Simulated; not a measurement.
**C2H6BFO: one molecule under many settings**

Aim: run C2H6BFO under a spread of inputs, and see what each costs and gives.

Method: the settings change from run to run; program: unnamed code, Gaussian basis.

**1. The geometry**

An earlier PBE0-D4 in a triple-zeta def2 set relaxation fixed the geometry.

SMILES `BC(O)CF`, 11 atoms, charge 0, spin multiplicity 1.

Atoms are counted from 1 here; the program's logs count them from 0.

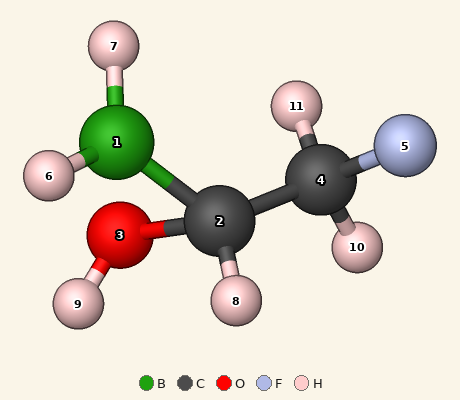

The geometry (boron green, carbon dark grey, oxygen red, fluorine light blue, hydrogen pink); atoms are numbered from 1 in the order of the file.

**2. HSE06/def2-SVP**

Set apart from the defaults: D3(BJ) dispersion, high accuracy.

Input file in.yaml:

```yaml
crystal:
  periodic: [false, false, false]
  atoms:
    - {symbol: B, position_ang: [-0.861396, -0.242442, 1.067833]}
    - {symbol: C, position_ang: [0.363312, 0.186907, 0.219166]}
    - {symbol: O, position_ang: [0.201248, -1.298971, 0.265872]}
    - {symbol: C, position_ang: [0.256213, 0.619604, -1.214879]}
    - {symbol: F, position_ang: [0.146154, 1.994462, -1.236750]}
    - {symbol: H, position_ang: [-0.727962, -0.362920, 2.251232]}
    - {symbol: H, position_ang: [-1.934708, -0.311362, 0.549527]}
    - {symbol: H, position_ang: [1.297744, 0.488083, 0.689113]}
    - {symbol: H, position_ang: [0.821160, -1.661716, 0.907016]}
    - {symbol: H, position_ang: [1.139482, 0.344870, -1.801986]}
    - {symbol: H, position_ang: [-0.635847, 0.186485, -1.675544]}
basis:
  gaussian: {orbitals: def2-SVP}
hamiltonian: {xc: {name: HSE06}, dispersion: d3bj}
accuracy: high
```

Started as:

```bash
$ dft run in.yaml --threads 4 --pin off --events-out ev --progress --plain --max-ram 10444MiB
```

The log of the run:

```text
Functional definition: HSE06
  name "HSE06"
  cite "Heyd, Scuseria & Ernzerhof, J. Chem. Phys. 118, 8207 (2003) doi:10.1063/1.1564060"
  cite "Krukau, Vydrov, Izmaylov & Scuseria, J. Chem. Phys. 125, 224106 (2006) doi:10.1063/1.2404663"
  cite "Heyd & Scuseria, J. Chem. Phys. 120, 7274 (2004) doi:10.1063/1.1668634"
  cite "Ernzerhof & Perdew, J. Chem. Phys. 109, 3313 (1998) doi:10.1063/1.476928"
  cite "Perdew, Burke & Ernzerhof, Phys. Rev. Lett. 77, 3865 (1996) doi:10.1103/PhysRevLett.77.3865"
  parent pbe
  parameter a = 0.25
  parameter omega = 0.11/bohr
  # The whole range is PBE's own exchange, as in plane waves. The composition of these papers is wPBEh.
  exchange = pbe_x - a*pbe_x_sr(omega) + a*exact_x_sr(omega)
  correlation = pbe_c
2440 factors; integrals over basis functions are off by at most 3.7e-9 eV
99 factors; integrals over basis functions are off by at most 1.3e-9 eV
mean field evaluation 1: about -7592.5117 eV, gradient 3.8e1 eV
mean field evaluation 2: about -7592.3866 eV, gradient 4.1e1 eV
mean field evaluation 4: about -7596.0040 eV, gradient 2.8e0 eV
mean field evaluation 8: about -7596.2991 eV, gradient 4.2e-1 eV
mean field evaluation 16: about -7596.2994 eV, gradient 5.2e-5 eV
mean field -7596.29942619 eV, -279.1588549556 hartree, gradient 7.2e-8 eV, S^2 0.000000; 0 other end points of the search recorded, 0 dependent functions left out
reference -7596.29942945 eV, -279.1588550756 hartree; 20, 20 occupied and 80, 80 virtual orbitals, 2440 factors
Total energy: -7596.40853722 eV, -279.1628647122 hartree
```

It took 2 s on 4 threads of Intel Xeon Platinum 8488C, shared host.

**3. wB97X/def2-TZVPD**

Set apart from the defaults: density fitting with cc-pVTZ-jkfit, finite nuclei, high accuracy, the search for lower states set to full.

in.yaml, as its differences from that of step 2:

```diff
@@ -15,4 +15,5 @@
 basis:
-  gaussian: {orbitals: def2-SVP}
-hamiltonian: {xc: {name: HSE06}, dispersion: d3bj}
+  gaussian: {orbitals: def2-TZVPD, fitting: {mean_field: cc-pVTZ-jkfit}, nuclear_model: gaussian}
+hamiltonian: {xc: {name: wB97X}}
 accuracy: high
+scf: {lower_state_search: full}
```

Same command.

The log of the run:

```text
Functional definition: wB97X
  name "wB97X"
  cite "Chai & Head-Gordon, J. Chem. Phys. 128, 084106 (2008) doi:10.1063/1.2834918"
  cite "Becke, J. Chem. Phys. 107, 8554 (1997) doi:10.1063/1.475007"
  parameter omega = 0.3/bohr
  parameter cx = 0.157706
  parameter cx1 = 0.726479
  parameter cx2 = 1.04760
  parameter cx3 = -5.70635
  parameter cx4 = 13.2794
  parameter css1 = -4.33879
  parameter css2 = 18.2308
  parameter css3 = -31.7430
  parameter css4 = 17.2901
  parameter cos1 = 2.37031
  parameter cos2 = -11.3995
  parameter cos3 = 6.58405
  parameter cos4 = -3.78132
  # The coefficients of nought are those of the uniform gas.
  exchange = spin_sum(e_x_unif_sr(omega)*poly(b97_u_x, 1 - cx, cx1, cx2, cx3, cx4)) + cx*exact_x_sr(omega)
      + exact_x_lr(omega)
  correlation = spin_sum(e_c_pw_same_spin*poly(b97_u_same, 1, css1, css2, css3, css4))
      + integral(e_c_pw_opposite_spin*poly(b97_u_opposite, 1, cos1, cos2, cos3, cos4))
575 factors; integrals over basis functions are off by at most 8.4e-1 eV
575 factors; integrals over basis functions are off by at most 1.0e-3 eV
mean field evaluation 1: about -7609.2163 eV, gradient 4.0e1 eV
mean field evaluation 2: about -7609.2197 eV, gradient 4.0e1 eV
mean field evaluation 4: about -7612.1747 eV, gradient 5.4e0 eV
mean field evaluation 8: about -7612.2308 eV, gradient 1.9e-1 eV
mean field evaluation 16: about -7612.2309 eV, gradient 1.6e-5 eV
mean field -7612.23087317 eV, -279.7443248335 hartree, gradient 4.5e-8 eV, S^2 0.000000; 0 other end points of the search recorded, 0 dependent functions left out
reference -7612.23086806 eV, -279.7443246457 hartree; 20, 20 occupied and 225, 225 virtual orbitals, 575 factors
Total energy: -7612.23086806 eV, -279.7443246457 hartree
```

It took 12 s on 4 threads of Intel Xeon Platinum 8488C, shared host; peak memory 0.89 GiB.

**4. wB97X-V/6-31G***

in.yaml, as its differences from that of step 3:

```diff
@@ -15,5 +15,3 @@
 basis:
-  gaussian: {orbitals: def2-TZVPD, fitting: {mean_field: cc-pVTZ-jkfit}, nuclear_model: gaussian}
-hamiltonian: {xc: {name: wB97X}}
-accuracy: high
-scf: {lower_state_search: full}
+  gaussian: {orbitals: "6-31G*"}
+hamiltonian: {xc: {name: wB97X-V}}
```

Same command.

The log of the run:

```text
Functional definition: wB97X-V
  name "wB97X-V"
  cite "Mardirossian & Head-Gordon, Phys. Chem. Chem. Phys. 16, 9904 (2014) doi:10.1039/C3CP54374A"
  cite "Becke, J. Chem. Phys. 107, 8554 (1997) doi:10.1063/1.475007"
  cite "Vydrov & Van Voorhis, J. Chem. Phys. 133, 244103 (2010) doi:10.1063/1.3521275"
  parameter omega = 0.3/bohr
  parameter cx = 0.167
  parameter cx1 = 0.603
  parameter cx2 = 1.194
  parameter css0 = 0.556
  parameter css1 = -0.257
  parameter cos0 = 1.219
  parameter cos1 = -1.850
  parameter b = 6.0
  parameter c = 0.01
  exchange = spin_sum(e_x_unif_sr(omega)*poly(b97_u_x, 1 - cx, cx1, cx2)) + cx*exact_x_sr(omega) + exact_x_lr(omega)
  correlation = spin_sum(e_c_pw_same_spin*poly(b97_u_same, css0, css1))
      + integral(e_c_pw_opposite_spin*poly(b97_u_opposite, cos0, cos1)) + vv10(b, c)
1006 factors; their error is unknown
227 factors; integrals over basis functions are off by at most 3.4e-6 eV
mean field evaluation 1: about -7606.3909 eV, gradient 3.1e1 eV
mean field evaluation 2: about -7607.2860 eV, gradient 2.5e1 eV
mean field evaluation 4: about -7608.2346 eV, gradient 1.3e0 eV
mean field evaluation 8: about -7608.2368 eV, gradient 2.5e-2 eV
mean field evaluation 16: about -7608.1848 eV, gradient 6.3e-5 eV
mean field -7608.18475801 eV, -279.5956328441 hartree, gradient 6.3e-5 eV, S^2 0.000000; 0 other end points of the search recorded, 0 dependent functions left out
reference -7608.18475687 eV, -279.5956328021 hartree; 20, 20 occupied and 67, 67 virtual orbitals, 1006 factors
Total energy: -7608.18475687 eV, -279.5956328021 hartree
```

Wall time 1.6 s (4 threads of Intel Xeon Platinum 8488C, shared host).

**5. PBE-QIDH/ANO-RCC-VTZP**

Options: high accuracy.

in.yaml, as its differences from that of step 4:

```diff
@@ -15,3 +15,5 @@
 basis:
-  gaussian: {orbitals: "6-31G*"}
-hamiltonian: {xc: {name: wB97X-V}}
+  gaussian: {orbitals: ANO-RCC-VTZP}
+hamiltonian: {xc: {name: PBE-QIDH}}
+accuracy: high
+output: {forces: true}
```

Launched as before.

The log of the run:

```text
Functional definition: PBE-QIDH
  name "PBE-QIDH"
  cite "Brémond, Sancho-García, Pérez-Jiménez & Adamo, J. Chem. Phys. 141, 031101 (2014) doi:10.1063/1.4890314"
  cite "Perdew, Burke & Ernzerhof, Phys. Rev. Lett. 77, 3865 (1996) doi:10.1103/PhysRevLett.77.3865"
  parameter a = 3^(-1/3)
  parameter c = 1/3
  exchange = (1 - a)*pbe_x + a*exact_x
  correlation = (1 - c)*pbe_c + c*(mp2_os + mp2_ss)
4597 factors; integrals over basis functions are off by at most 2.9e-9 eV
mean field evaluation 1: about -7597.6396 eV, gradient 3.4e1 eV
mean field evaluation 2: about -7597.7436 eV, gradient 3.4e1 eV
mean field evaluation 4: about -7600.0993 eV, gradient 4.5e0 eV
mean field evaluation 8: about -7600.1382 eV, gradient 3.0e-1 eV
mean field evaluation 16: about -7600.1384 eV, gradient 1.3e-4 eV
mean field -7600.13837468 eV, -279.2999337107 hartree, gradient 7.5e-8 eV, S^2 0.000000; 0 other end points of the search recorded, 0 dependent functions left out
5 core orbitals not correlated: weight in the atoms' cores, before any rotation towards them, 1.000 or more for the frozen orbitals, at most 0.000 for the correlated occupied ones
reference -7600.13837668 eV, -279.2999337841 hartree; 15, 15 occupied and 214, 214 virtual orbitals, 4597 factors
second order -28.86862465 eV of doubles, -0.00000000 eV of singles
the calculation of the forces begins
Total energy: -7609.76125156 eV, -279.6535679134 hartree
Relativity: scalar
Atom 0 at    -0.861396    -0.242442     1.067833 Å, force    -0.030788     0.022214     0.003390 eV/Å
Atom 1 at     0.363312     0.186907     0.219166 Å, force     0.067693     0.030534     0.075711 eV/Å
Atom 2 at     0.201248    -1.298971     0.265872 Å, force     0.200692     0.022545     0.167403 eV/Å
Atom 3 at     0.256213     0.619604    -1.214879 Å, force    -0.012053    -0.033143    -0.098647 eV/Å
Atom 4 at     0.146154     1.994462    -1.236750 Å, force     0.022783    -0.281652     0.022298 eV/Å
Atom 5 at    -0.727962    -0.362920     2.251232 Å, force    -0.001698     0.004686    -0.154189 eV/Å
Atom 6 at    -1.934708    -0.311362     0.549527 Å, force     0.143466     0.000060     0.054920 eV/Å
Atom 7 at     1.297744     0.488083     0.689113 Å, force    -0.181842    -0.082876    -0.094168 eV/Å
Atom 8 at     0.821160    -1.661716     0.907016 Å, force    -0.197783     0.134874    -0.209886 eV/Å
Atom 9 at     1.139482     0.344870    -1.801986 Å, force    -0.192106     0.073540     0.132084 eV/Å
Atom 10 at    -0.635847     0.186485    -1.675544 Å, force     0.181637     0.109215     0.101082 eV/Å
Dipole moment:     0.522745    -0.437233     0.041320 e Å
```

Run time: 2.5 min. Hardware: 4 threads of Intel Xeon Platinum 8488C, shared host; peak memory 2.1 GiB.

Largest force 0.318 eV/Å, dipole 3.28 D.

**6. PBE0/6-31G***

Set apart from the defaults: charge +1, multiplicity 2, restricted open-shell orbitals, density fitting with cc-pVTZ-jkfit, high accuracy.

in.yaml, as its differences from that of step 5:

```diff
@@ -15,4 +15,6 @@
 basis:
-  gaussian: {orbitals: ANO-RCC-VTZP}
-hamiltonian: {xc: {name: PBE-QIDH}}
+  gaussian: {orbitals: "6-31G*", fitting: {mean_field: cc-pVTZ-jkfit}}
+total_charge: 1
+magnetization: {spin_polarized: false, initial_magnetization: 1}
+hamiltonian: {xc: {name: PBE0}}
 accuracy: high
```

Launched as before.

The log of the run:

```text
Functional definition: PBE0
  name "PBE0"
  cite "Adamo & Barone, J. Chem. Phys. 110, 6158 (1999) doi:10.1063/1.478522"
  cite "Perdew, Burke & Ernzerhof, Phys. Rev. Lett. 77, 3865 (1996) doi:10.1103/PhysRevLett.77.3865"
  parent pbe
  parameter a = 0.25
  parameter kappa = 0.804
  parameter beta = 0.06672455060314922
  exchange = (1 - a)*pbe_x(kappa = kappa, mu = beta*pi^2/3) + a*exact_x
  correlation = pbe_c(beta = beta)
575 factors; integrals over basis functions are off by at most 1.5e-1 eV
mean field evaluation 1: about -7582.2530 eV, gradient 6.5e1 eV
mean field evaluation 2: about -7582.2531 eV, gradient 6.5e1 eV
mean field evaluation 4: about -7589.2302 eV, gradient 3.3e1 eV
mean field evaluation 8: about -7591.6512 eV, gradient 6.1e-1 eV
mean field evaluation 16: about -7591.6547 eV, gradient 2.8e-4 eV
mean field evaluation 32: about -7591.0950 eV, gradient 8.4e0 eV
mean field -7591.65472347 eV, -278.9881652791 hartree, gradient 1.9e-8 eV, S^2 0.750000; 6 other end points of the search recorded, 0 dependent functions left out
the calculation of the forces begins
reference -7591.65472525 eV, -278.9881653445 hartree; 20, 19 occupied and 67, 68 virtual orbitals, 575 factors
Total energy: -7591.65472525 eV, -278.9881653445 hartree
Atom 0 at    -0.861396    -0.242442     1.067833 Å, force    -3.408545    -2.210673     2.517822 eV/Å
Atom 1 at     0.363312     0.186907     0.219166 Å, force     4.322871    -1.750702    -3.516049 eV/Å
Atom 2 at     0.201248    -1.298971     0.265872 Å, force    -0.523007     2.468049    -0.272825 eV/Å
Atom 3 at     0.256213     0.619604    -1.214879 Å, force    -2.073798     2.112921     0.856459 eV/Å
Atom 4 at     0.146154     1.994462    -1.236750 Å, force     0.271898    -1.012837    -0.097508 eV/Å
Atom 5 at    -0.727962    -0.362920     2.251232 Å, force     0.298628     0.432531    -0.225236 eV/Å
Atom 6 at    -1.934708    -0.311362     0.549527 Å, force     0.239715     0.568425    -0.356809 eV/Å
Atom 7 at     1.297744     0.488083     0.689113 Å, force    -0.250075     0.456945     0.768691 eV/Å
Atom 8 at     0.821160    -1.661716     0.907016 Å, force     0.562970    -0.460553     0.658083 eV/Å
Atom 9 at     1.139482     0.344870    -1.801986 Å, force     0.570926    -0.460375     0.099652 eV/Å
Atom 10 at    -0.635847     0.186485    -1.675544 Å, force    -0.011583    -0.143731    -0.432281 eV/Å
Dipole moment:     0.442758    -0.667632     0.377949 e Å
```

It took 3.1 s on 4 threads of Intel Xeon Platinum 8488C, shared host.

Largest force 5.841 eV/Å.

**7. B97/pcseg-2**

Set apart from the defaults: the search for lower states set to full.

in.yaml, as its differences from that of step 6:

```diff
@@ -15,7 +15,5 @@
 basis:
-  gaussian: {orbitals: "6-31G*", fitting: {mean_field: cc-pVTZ-jkfit}}
-total_charge: 1
-magnetization: {spin_polarized: false, initial_magnetization: 1}
-hamiltonian: {xc: {name: PBE0}}
-accuracy: high
+  gaussian: {orbitals: pcseg-2}
+hamiltonian: {xc: {name: B97}}
+scf: {lower_state_search: full}
 output: {forces: true}
```

The command is unchanged.

The log of the run:

```text
Functional definition: B97
  name "B97"
  cite "Becke, J. Chem. Phys. 107, 8554 (1997) doi:10.1063/1.475007"
  parameter cx = 0.1943
  parameter cx0 = 0.8094
  parameter cx1 = 0.5073
  parameter cx2 = 0.7481
  parameter css0 = 0.1737
  parameter css1 = 2.3487
  parameter css2 = -2.4868
  parameter cos0 = 0.9454
  parameter cos1 = 0.7471
  parameter cos2 = -4.5961
  exchange = spin_sum(e_x_unif_s*poly(b97_u_x, cx0, cx1, cx2)) + cx*exact_x
  correlation = spin_sum(e_c_pw_same_spin*poly(b97_u_same, css0, css1, css2))
      + integral(e_c_pw_opposite_spin*poly(b97_u_opposite, cos0, cos1, cos2))
1119 factors; their error is unknown
mean field evaluation 1: about -7605.6993 eV, gradient 5.1e1 eV
mean field evaluation 2: about -7603.1216 eV, gradient 6.4e1 eV
mean field evaluation 4: about -7611.4957 eV, gradient 4.5e0 eV
mean field evaluation 8: about -7611.5324 eV, gradient 3.6e-2 eV
mean field evaluation 16: about -7611.5029 eV, gradient 1.7e-4 eV
mean field -7611.50286494 eV, -279.7175710247 hartree, gradient 1.4e-5 eV, S^2 0.000000; 0 other end points of the search recorded, 0 dependent functions left out
the calculation of the forces begins
reference -7611.50289707 eV, -279.7175722054 hartree; 20, 20 occupied and 214, 214 virtual orbitals, 1119 factors
Total energy: -7611.50289707 eV, -279.7175722054 hartree
Atom 0 at    -0.861396    -0.242442     1.067833 Å, force    -0.260686     0.068076     0.188284 eV/Å
Atom 1 at     0.363312     0.186907     0.219166 Å, force     0.114539     0.215449     0.201116 eV/Å
Atom 2 at     0.201248    -1.298971     0.265872 Å, force     0.140840    -0.449962    -0.007531 eV/Å
Atom 3 at     0.256213     0.619604    -1.214879 Å, force     0.017118    -0.197061    -0.257038 eV/Å
Atom 4 at     0.146154     1.994462    -1.236750 Å, force    -0.028485     0.359972    -0.040695 eV/Å
Atom 5 at    -0.727962    -0.362920     2.251232 Å, force    -0.018494     0.008549    -0.037949 eV/Å
Atom 6 at    -1.934708    -0.311362     0.549527 Å, force     0.029822     0.008659     0.039429 eV/Å
Atom 7 at     1.297744     0.488083     0.689113 Å, force     0.012016     0.002597    -0.004561 eV/Å
Atom 8 at     0.821160    -1.661716     0.907016 Å, force    -0.017371    -0.015698    -0.035366 eV/Å
Atom 9 at     1.139482     0.344870    -1.801986 Å, force     0.003780    -0.004994    -0.020006 eV/Å
Atom 10 at    -0.635847     0.186485    -1.675544 Å, force     0.006922     0.004415    -0.025685 eV/Å
Dipole moment:     0.531487    -0.440069     0.036515 e Å
```

Run time: 4 s. Hardware: 4 threads of Intel Xeon Platinum 8488C, shared host; peak memory 0.6 GiB.

Largest force 0.472 eV/Å, dipole 3.32 D.

**8. r2SCANh/6-31++G****

This run has density fitting with cc-pVTZ-jkfit.

in.yaml, as its differences from that of step 7:

```diff
@@ -15,5 +15,4 @@
 basis:
-  gaussian: {orbitals: pcseg-2}
-hamiltonian: {xc: {name: B97}}
-scf: {lower_state_search: full}
+  gaussian: {orbitals: "6-31++G**", fitting: {mean_field: cc-pVTZ-jkfit}}
+hamiltonian: {xc: {name: r2SCANh}}
 output: {forces: true}
```

Launched as before.

The log of the run:

```text
Functional definition: r2SCANh
  name "r2SCANh"
  cite "Bursch, Neugebauer, Ehlert & Grimme, J. Chem. Phys. 156, 134105 (2022) doi:10.1063/5.0086040"
  cite "Furness, Kaplan, Ning, Perdew & Sun, J. Phys. Chem. Lett. 11, 8208 (2020) doi:10.1021/acs.jpclett.0c02405"
  cite "Furness, Kaplan, Ning, Perdew & Sun, J. Phys. Chem. Lett. 11, 9248 (2020) doi:10.1021/acs.jpclett.0c03077"
  parent r2scan
  parameter a = 0.1
  parameter k0 = 0.174
  parameter k1 = 0.065
  parameter a1 = 4.9479
  exchange = (1 - a)*r2scan_x(k0 = k0, k1 = k1, a1 = a1) + a*exact_x
  correlation = r2scan_c
575 factors; integrals over basis functions are off by at most 1.6e-1 eV
mean field evaluation 1: about -7600.3897 eV, gradient 5.2e1 eV
mean field evaluation 2: about -7597.8811 eV, gradient 6.4e1 eV
mean field evaluation 4: about -7606.8068 eV, gradient 4.2e0 eV
mean field evaluation 8: about -7606.8463 eV, gradient 6.5e-2 eV
mean field evaluation 16: about -7606.8463 eV, gradient 8.2e-6 eV
mean field -7606.84631816 eV, -279.5464460867 hartree, gradient 8.2e-6 eV, S^2 0.000000; 0 other end points of the search recorded, 0 dependent functions left out
the calculation of the forces begins
reference -7606.84635277 eV, -279.5464473586 hartree; 20, 20 occupied and 111, 111 virtual orbitals, 575 factors
Total energy: -7606.84635277 eV, -279.5464473586 hartree
Atom 0 at    -0.861396    -0.242442     1.067833 Å, force    -0.252584     0.080092     0.151947 eV/Å
Atom 1 at     0.363312     0.186907     0.219166 Å, force     0.066618     0.349068     0.089032 eV/Å
Atom 2 at     0.201248    -1.298971     0.265872 Å, force     0.034491    -0.280428    -0.110300 eV/Å
Atom 3 at     0.256213     0.619604    -1.214879 Å, force     0.036285    -0.533107    -0.144210 eV/Å
Atom 4 at     0.146154     1.994462    -1.236750 Å, force    -0.031444     0.451628     0.016474 eV/Å
Atom 5 at    -0.727962    -0.362920     2.251232 Å, force     0.008834    -0.013661    -0.010813 eV/Å
Atom 6 at    -1.934708    -0.311362     0.549527 Å, force     0.017651    -0.005413    -0.003754 eV/Å
Atom 7 at     1.297744     0.488083     0.689113 Å, force     0.054931    -0.000088     0.011008 eV/Å
Atom 8 at     0.821160    -1.661716     0.907016 Å, force     0.066750    -0.082759     0.035630 eV/Å
Atom 9 at     1.139482     0.344870    -1.801986 Å, force     0.021328     0.021304    -0.027570 eV/Å
Atom 10 at    -0.635847     0.186485    -1.675544 Å, force    -0.022861     0.013364    -0.007444 eV/Å
Dipole moment:     0.547207    -0.452327     0.051372 e Å
```

It took 1.4 s on 4 threads of Intel Xeon Platinum 8488C, shared host.

Largest force 0.553 eV/Å, dipole 3.42 D.

(Part 1 of 2 ends here.)
